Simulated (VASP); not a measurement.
# Counting the atoms in a cell of LaSe

LaSe in the cubic space group Fm3̄m, a = 5.977 Å. The picture shows the structure after relaxing cell and atoms with LDA in VASP.

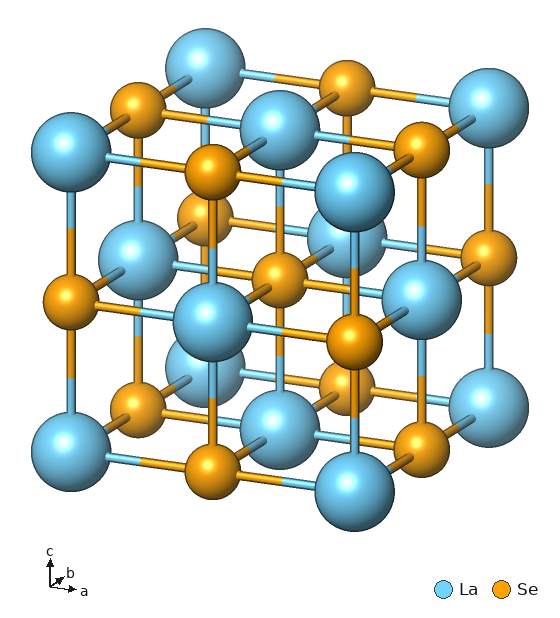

The picture shows more atoms than one cell owns: a corner is shared by eight cells, an edge by four and a face by two. That gives:

| element | place | drawn | share of each | atoms |
| --- | --- | --- | --- | --- |
| La | at a corner | 8 | 1/8 | 1 |
| La | on a face | 6 | 1/2 | 3 |
| Se | on an edge | 12 | 1/4 | 3 |
| Se | inside | 1 | 1 | 1 |

So the cell holds 4 La and 4 Se, which is four formula units of LaSe.

Its volume is 213.55 Å³ and the atoms in it weigh 871.51 u, so the density is 871.51 × 1.6605 / 213.55 = 6.78 g/cm³.

Measured cost: 58 s on 2 MPI ranks of Intel Xeon Platinum 8488C (Sapphire Rapids), shared host (VASP, cell relaxation, LDA, LaSe, 2 atoms, k-mesh 12×12×12, cutoff 450 eV).
